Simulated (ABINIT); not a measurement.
**Dielectric function and optical constants of BP**

Aim: the dielectric function of BP, and the optical constants that follow from it.

Program: ABINIT 10.8.3. Level of theory: DFT, PBE, plane waves with norm-conserving potentials (PseudoDojo), scalar-relativistic, independent-particle linear optical response without local fields. Results are calculated unless marked as measured.

## (1) Starting point

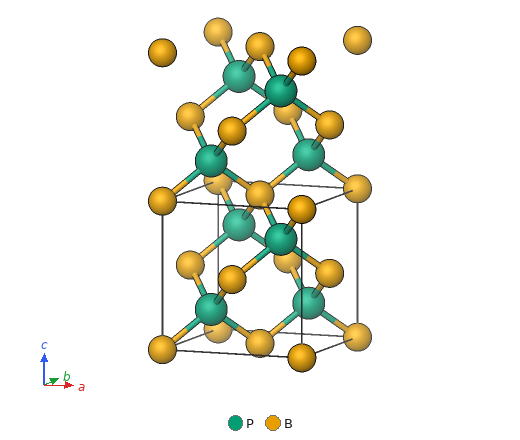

The cell as given, slightly off an axis (phosphorus teal, boron orange). 1×1×2 cells are drawn. This picture shows the conventional cell, with its axes. Bonds to atoms that aren't drawn are left out. Some periodic images of atoms are drawn too.

## (2) Ground state, bands and velocity matrix elements

First the ground state: is it a metal or has it a gap?

This step: DFT, PBE, plane waves with norm-conserving potentials (PseudoDojo), scalar-relativistic, ground state, bands at fixed density and velocity matrix elements (ABINIT 10.8.3).

run.abi

```
# ground state, bands on a dense mesh, and the derivatives d/dk of the wave functions
ndtset 3

ngkpt1 8 8 8
shiftk1 0.0 0.0 0.0
tolvrs1 1.0d-12
nband1 8
prtden1 1

iscf2 -2
getden2 1
ngkpt2 13 13 13
shiftk2 0.0 0.0 0.0
kptopt2 1
nband2 20
nbdbuf2 4
tolwfr2 1.0d-14

optdriver3 8
wfk_task3 "wfk_ddk"
prtevk3 1
getwfk3 2
getden3 1
iscf3 -2
ngkpt3 13 13 13
shiftk3 0.0 0.0 0.0
kptopt3 1
nband3 20

nshiftk 1
occopt 3
tsmear 0.001837
ecut 35.0
nstep 80
iomode 3
chksymbreak 0
chkprim 0
chksymtnons 0
acell 3*1.0 Angstrom
rprim
  0.000000000000 2.269000000000 2.269000000000
  2.269000000000 0.000000000000 2.269000000000
  2.269000000000 2.269000000000 0.000000000000
natom 2
ntypat 2
znucl 15 5
typat 1 2
xred
  0.750000000000 0.750000000000 0.750000000000
  0.000000000000 0.000000000000 0.000000000000
pseudos "P.upf, B.upf"
```

The run is started by

```sh
$ mpirun -n 4 abinit run.abi
```

Numbers of over 12 decimals in the logs are rounded to 6 here.

Output:

```text
DATASET    1 : space group F-4 3 m (#216); Bravais cF (face-center cubic)
 DATASET    2 : space group F-4 3 m (#216); Bravais cF (face-center cubic)
 DATASET    3 : space group F-4 3 m (#216); Bravais cF (face-center cubic)
            ngfft          36      36      36
                         0.04688    0.04688    0.04688    0.04688    0.04688    0.02344
                         0.01172    0.04688    0.04688    0.04688    0.02344    0.01172
                         0.04688    0.02344    0.00586    0.04688    0.09375    0.04688
                         0.04688    0.09375    0.04688    0.02344    0.01172
                         0.00364    0.00273    0.01092    0.01092    0.01092    0.01092
                         0.01092    0.01092    0.01092    0.01092    0.01092    0.01092
                         0.00546    0.00273    0.01092    0.01092    0.01092    0.01092
                         0.01092    0.01092    0.01092    0.01092    0.00546    0.00273
                         0.01092    0.01092    0.01092    0.01092    0.01092    0.01092
                         0.00546    0.00273    0.01092    0.01092    0.01092    0.01092
                         0.00546    0.00273    0.01092    0.01092    0.00546    0.00273
                         0.00364    0.00273    0.01092    0.01092    0.01092    0.01092
                         0.01092    0.01092    0.01092    0.01092    0.01092    0.01092
                         0.00546    0.00273    0.01092    0.01092    0.01092    0.01092
                         0.01092    0.01092    0.01092    0.01092    0.00546    0.00273
                         0.01092    0.01092    0.01092    0.01092    0.01092    0.01092
                         0.00546    0.00273    0.01092    0.01092    0.01092    0.01092
[...]
== DATASET  1 ==================================================================
 Real(R)+Recip(G) space primitive vectors, cartesian coordinates (Bohr,Bohr^-1):
 R(1)=  0.0000000  4.2877886  4.2877886  G(1)= -0.1166102  0.1166102  0.1166102
 R(2)=  4.2877886  0.0000000  4.2877886  G(2)=  0.1166102 -0.1166102  0.1166102
 R(3)=  4.2877886  4.2877886  0.0000000  G(3)=  0.1166102  0.1166102 -0.1166102
 Unit cell volume ucvol=  1.5766311E+02 bohr^3
 Angles (23,13,12)=  6.00000000E+01  6.00000000E+01  6.00000000E+01 degrees
 getcut: wavevector=  0.0000  0.0000  0.0000  ngfft=  36  36  36
 getcut : COMMENT -
     iter   Etot(hartree)      deltaE(h)  residm     vres2
 ETOT  1  -9.867908    -9.868E+00 8.160E-02 1.296E+02
 ETOT  2  -9.892194    -2.429E-02 4.262E-03 2.635E+01
 ETOT  3  -9.896712    -4.519E-03 2.453E-03 1.645E-01
 ETOT  4  -9.896734    -2.151E-05 3.362E-04 2.891E-03
 ETOT  5  -9.896734    -1.653E-07 2.949E-04 7.072E-05
 ETOT  6  -9.896734    -3.151E-09 4.786E-05 8.631E-07
 ETOT  7  -9.896734    -4.586E-11 4.235E-05 1.638E-08
 ETOT  8  -9.896734    -6.093E-13 7.472E-06 4.740E-10
 ETOT  9  -9.896734     5.329E-15 5.969E-06 3.146E-12
 ETOT 10  -9.896734     2.487E-14 1.671E-06 9.441E-15
 At SCF step   10       vres2   =  9.44E-15 < tolvrs=  1.00E-12 =>converged.
 Cartesian components of stress tensor (hartree/bohr^3)
  sigma(1 1)= -3.21504586E-05  sigma(3 2)=  0.00000000E+00
  sigma(2 2)= -3.21504586E-05  sigma(3 1)=  0.00000000E+00
  sigma(3 3)= -3.21504586E-05  sigma(2 1)=  0.00000000E+00
 Mean square residual over all n,k,spin=   11.765E-09; max=  16.706E-07
 Fermi (or HOMO) energy (hartree) =   0.28979   Average Vxc (hartree)=  -0.39956
 Eigenvalues (hartree) for nkpt=  29  k points:
 kpt#   1, nband=  8, wtk=  0.00195, kpt=  0.0000  0.0000  0.0000 (reduced coord)
  -0.30111    0.26701    0.26701    0.26701    0.39220    0.39220    0.39220    0.53741
   2.00000    1.99999    1.99999    1.99999    0.00000    0.00000    0.00000    0.00000
kinetic             :  4.64410726451189E+00
hartree             :  6.30846230236174E-01
xc                  : -3.32226786085886E+00
Ewald energy        : -1.04916197636976E+01
psp_core            :  5.80861330051174E-01
local_psp           : -2.96910746182387E+00
non_local_psp       :  1.03044638830464E+00
internal            : -9.89673387327646E+00
'-kT*entropy'       : -2.46866552263720E-09
total_energy        : -9.89673387574512E+00
total_energy_eV     : -2.69303848066585E+02
 Cartesian components of stress tensor (hartree/bohr^3)
  sigma(1 1)= -3.21504586E-05  sigma(3 2)=  0.00000000E+00
  sigma(2 2)= -3.21504586E-05  sigma(3 1)=  0.00000000E+00
  sigma(3 3)= -3.21504586E-05  sigma(2 1)=  0.00000000E+00
-Cartesian components of stress tensor (GPa)         [Pressure=  9.4590E-01 GPa]
== DATASET  2 ==================================================================
 Real(R)+Recip(G) space primitive vectors, cartesian coordinates (Bohr,Bohr^-1):
 R(1)=  0.0000000  4.2877886  4.2877886  G(1)= -0.1166102  0.1166102  0.1166102
 R(2)=  4.2877886  0.0000000  4.2877886  G(2)=  0.1166102 -0.1166102  0.1166102
 R(3)=  4.2877886  4.2877886  0.0000000  G(3)=  0.1166102  0.1166102 -0.1166102
 Unit cell volume ucvol=  1.5766311E+02 bohr^3
 Angles (23,13,12)=  6.00000000E+01  6.00000000E+01  6.00000000E+01 degrees
 getcut: wavevector=  0.0000  0.0000  0.0000  ngfft=  36  36  36
 getcut : COMMENT -
 Mean square residual over all n,k,spin=   45.711E-16; max=  99.962E-16
 Eigenvalues (hartree) for nkpt=  84  k points:
 kpt#   1, nband= 20, wtk=  0.00046, kpt=  0.0000  0.0000  0.0000 (reduced coord)
  -0.30111    0.26701    0.26701    0.26701    0.39220    0.39220    0.39220    0.53741
   0.69047    0.70970    0.70970    0.84388    0.84388    0.84388    1.05819    1.38180
   1.38180    1.38180    1.61399    1.61406
== DATASET  3 ==================================================================
            ngfft          36      36      36
[...]
0.04688    0.09375    0.04688    0.02344    0.01172
[...]
0.00546    0.00273    0.01092    0.01092    0.00546    0.00273
                         0.00364    0.00273    0.01092    0.01092    0.01092    0.01092
                         0.01092    0.01092    0.01092    0.01092    0.01092    0.01092
                         0.00546    0.00273    0.01092    0.01092    0.01092    0.01092
                         0.01092    0.01092    0.01092    0.01092    0.00546    0.00273
                         0.01092    0.01092    0.01092    0.01092    0.01092    0.01092
                         0.00546    0.00273    0.01092    0.01092    0.01092    0.01092
                         0.00546    0.00273    0.01092    0.01092    0.00546    0.00273
[shortened to cell, iterations, levels, energies and stress; the echo of variables, forces, comments, warnings and credits are left out]
```

It took 13 s on 4 MPI ranks of AMD EPYC 9R45, shared host; peak memory 0.1 GiB.

This step gave:

- total energy: -9.897 Ha
- gap on the k-mesh: 1.266 eV
- direct gap on the mesh: 3.407 eV

There is a gap, 1.27 eV on this mesh (points off the mesh can give less), so no carriers' term is needed.

## (3) Optical response

The spectrum is a sum over vertical transitions between filled and empty bands at the fixed density, so many empty bands are needed.

This step: DFT, PBE, plane waves with norm-conserving potentials (PseudoDojo), scalar-relativistic, independent-particle linear optical response without local fields (ABINIT 10.8.3).

optic.abi

```
&FILES
 ddkfile_1 = 'runo_DS3_1_EVK.nc',
 ddkfile_2 = 'runo_DS3_2_EVK.nc',
 ddkfile_3 = 'runo_DS3_3_EVK.nc',
 wfkfile = 'runo_DS2_WFK.nc'
/
&PARAMETERS
 broadening = 0.001837,
 domega = 0.0020212,
 maxomega = 0.80849,
 scissor = 0.0,
 tolerance = 0.002,
 nband_sum = 16
/
&COMPUTATIONS
 num_lin_comp = 1,
 lin_comp = 11,
 num_nonlin_comp = 0,
 num_linel_comp = 0,
 num_nonlin2_comp = 0
/
```

The run is started by

```sh
$ optic optic.abi
```

Output:

```text

 OPTIC has originally been developed by
 S. Sharma, J. K. Dewhurst and C. Ambrosch-Draxl, Phys. Rev. B 67, 165332 (2003), and
 S. Sharma and C. Ambrosch-Draxl, Physica Scripta T 109 (2004).

 rprimd(bohr)      =   0.00000   4.28779   4.28779
                       4.28779   0.00000   4.28779
                       4.28779   4.28779   0.00000
 natom             =       2
 nkpt,mband        =      84      20
 ecut              =  35.00000 Ha
 newocc: new Fermi energy is       0.289456 , with nelect=      8.000000, Number of bisection calls: 27
 Fermi level: 7.8765  (eV)

 fermie            =   0.28946 Ha   7.87649 eV
 Scissor shift     =   0.00000 Ha
 Tolerance on closeness to singularities     =   0.00200 Ha
 Smearing factor      =   0.00184 Ha
 Will use the antiresonant approximation (meaning that the antiresonant terms are neglected)
 Will not perform the bands decomposition
 linear coeffs to be calculated :
 11
 non-linear coeffs to be calculated :

 electronic part of electro-optic coeffs to be calculated :

 non-linear coeffs (V2) to be calculated :

 linear optic matrix elements will be printed :0
 optic : Call pmat2cart
 No scissor shift to be applied. Returning to main optic routine.
 optic : Call linopt
  linopt            1           1
 calculated the component:           1           1   of dielectric function
  with broadening:         (0.000000,1.83700000000000009E-003)
 and scissors shift:   0.000000
 energy window:   45.794180      eV   1.682905      Ha
 optic : Call nlinopt
 optic : Call linelop
 optic : Call nonlinopt

================================================================================

 Calculation completed.
-
program: optic
version: 10.8.3
start_datetime:
end_datetime:
overall_cpu_time:           0.1
overall_wall_time:           0.1
mpi_procs: 1
omp_threads: 1
...
```

It took 0.68 s on 1 thread; peak memory 0.05 GiB.

This step gave:

* electronic dielectric constant ε∞, mean over x, y and z (by symmetry where fewer were run): 9.463

The Im ε, E ∥ x has structure finer than the step of the table below, so its rows give means over 1 eV, whole bins alone (the curve runs from 0.0550 to 21.9 eV). Peaks (eV: height): 3.8: 9.54, 4.6: 13.9, 5.8: 44.6, 6.7: 39.4.

Sum at mesh points, not converged in k; values under the direct gap are tails of Lorentzian lines. The Im ε, E ∥ x by photon energy; means over each step:

```
photon energy (eV)  Im ε, E ∥ x
                 1       0.0274
                 2       0.0723
                 3        0.429
                 4         4.56
                 5         13.1
                 6         26.8
                 7         17.1
                 8         5.10
                 9         6.12
                10         2.96
                11         1.97
                12         2.05
                13         1.14
                14         1.00
                15        0.738
                16        0.588
                17        0.484
                18        0.345
                19        0.325
                20        0.259
                21        0.226
```

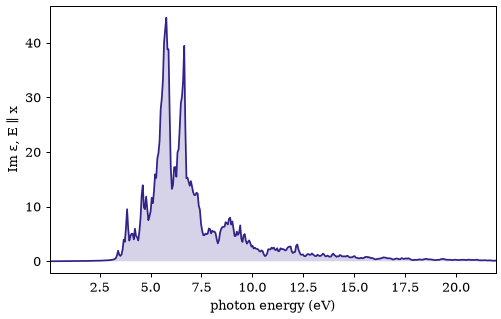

Im ε, E ∥ x, plotted against photon energy.

The reflectivity at normal incidence, E ∥ x has structure finer than the step of the table below, so its rows give means over 1 eV, whole bins alone (the curve runs from 0.0550 to 21.9 eV). Peaks (eV: height): 5.9: 70.6, 6.7: 76.1, 7.5: 77.5, 10.6: 78.3, 12.5: 72.2, 16.0: 70.6, 17.9: 72.5.

Sum at mesh points, not converged in k. Reflectivity at normal incidence, E ∥ x against photon energy; means over each step:

```
photon energy (eV)  reflectivity at normal incidence, E ∥ x (%)
                 1                                         26.5
                 2                                         28.2
                 3                                         32.4
                 4                                         38.2
                 5                                         45.4
                 6                                         57.3
                 7                                         68.4
                 8                                         61.7
                 9                                         55.5
                10                                         67.6
                11                                         57.4
                12                                         56.7
                13                                         61.1
                14                                         56.9
                15                                         59.4
                16                                         56.9
                17                                         55.5
                18                                         57.2
                19                                         49.3
                20                                         47.0
                21                                         43.6
```

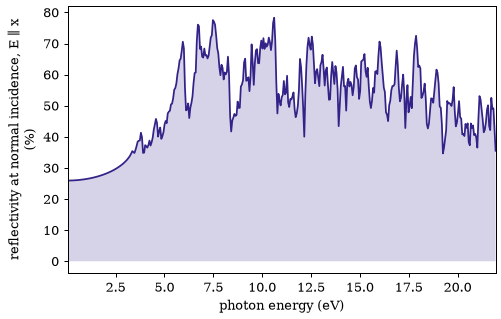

Reflectivity at normal incidence, E ∥ x, plotted against photon energy.

The loss function −Im 1/ε at q → 0, E ∥ x has structure finer than the step of the table below, so its rows give means over 1 eV, whole bins alone (the curve runs from 0.0550 to 21.9 eV). Peaks (eV: height): 21.6: 5.85, 21.9: 10.0.

Sum at mesh points, not converged in k; values under the direct gap are tails of Lorentzian lines. Loss function −Im 1/ε at q → 0, E ∥ x against energy loss; means over each step:

```
energy loss (eV)  loss function −Im 1/ε at q → 0, E ∥ x
               2                                 6.2e-4
               3                                0.00210
               4                                 0.0149
               5                                 0.0215
               6                                 0.0383
               7                                 0.0394
               8                                 0.0946
               9                                  0.105
              10                                 0.0936
              11                                  0.189
              12                                  0.190
              13                                  0.228
              14                                  0.306
              15                                  0.348
              16                                  0.496
              17                                  0.643
              18                                  0.898
              19                                   1.46
              20                                   2.22
              21                                   3.25
```

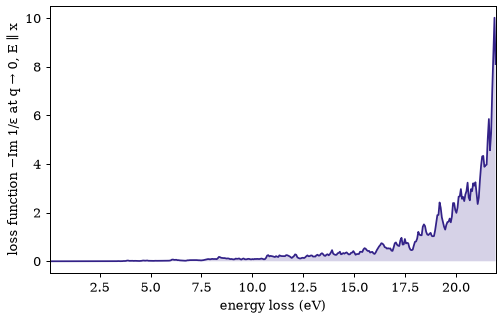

Loss function −Im 1/ε at q → 0, E ∥ x against energy loss.

Optical constants at common wavelengths, from n + ik = √ε:

```
wavelength (nm)     n      k  R (%)     1/α
            800  3.18  0.007   27.2  8.7 µm
            633  3.25  0.010   28.1  4.9 µm
            450  3.49  0.021   30.7  1.7 µm
            365  3.90  0.222   35.2  131 nm
            308  4.05  0.578   37.3   42 nm
            248  4.70  0.962   43.7   21 nm
            193  3.98  2.965   52.6  5.2 nm
```

Below the direct gap, k and the depth come from the tails of the Lorentzian lines, not from transitions.

Rows near the edge hang on the gap, which this functional as a rule makes too small, and phonon-assisted absorption is left out.

## (4) Outcome

```json
{
  "electronic dielectric constant ε∞, mean over x, y and z (by symmetry where fewer were run) (independent particles)": "9.46"
}
```

**Reading.** At this level (PBE, independent particles) BP has ε∞ = 9.46 and n = 3.10 at 1550 nm. On the mesh the gap is 1.27 eV and the least direct gap 3.41 eV, so on this mesh the band edges lie at different points. Excitons and phonon-assisted transitions are missing, and so are local fields; PBE gaps are as a rule too small, which pulls the onset down and ε∞ up. The sum runs over mesh points 0.18 Å⁻¹ apart with no interpolation, so peaks are partly noise of the mesh and static values carry its error. Besides steps told in other documents, this task had 1 run with a known fault of program or setting; those not told in a step above aren't shown.

[Logs are printed without paths, hosts, clocks, repeated set-up lines and the standing remarks that a program may print on its own settings, such as how far it seeks lower states.]

[Hosts, paths, dates, database ids (printed as entryN), source tags and the programs' standing remarks are cut or masked in the printed files.]
